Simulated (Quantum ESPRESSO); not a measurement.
# A hop: V_O in SnO₂

An O vacancy in SnO₂ (P4₂/mnm), in a supercell of 72 atoms with charge +2. A path for an O atom between two relaxed sites was found by the nudged elastic band method with three images, the highest of which climbs to the saddle (PBEsol, Quantum ESPRESSO). Points are images; the line only guides the eye.

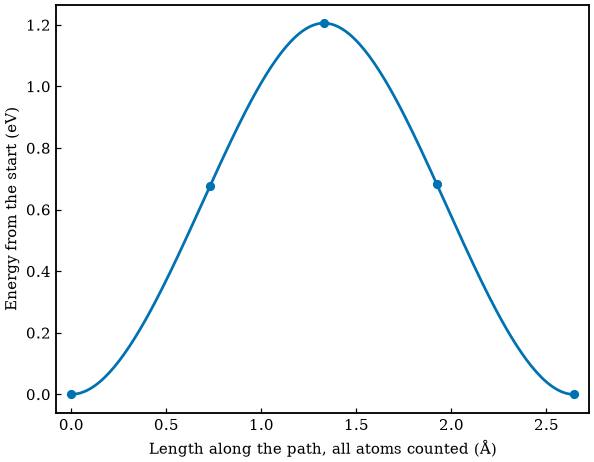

The barrier is 1.21 eV, the same both ways to within 0.01 eV. With an assumed attempt frequency of 10¹³ per second, that means about 0.0065 hops per second at 400 K. Charged cells stand in a uniform background.

Unless a measurement is named, the values are calculated.

Measured cost: 26 min on 8 MPI ranks of Arm Neoverse V2, shared host (Quantum ESPRESSO's neb.x, nudged elastic band, PBEsol, Sn24O47, 71 atoms, charge +2, cutoff 489.8 eV).

[This study's Quantum ESPRESSO runs used version 7.5.]
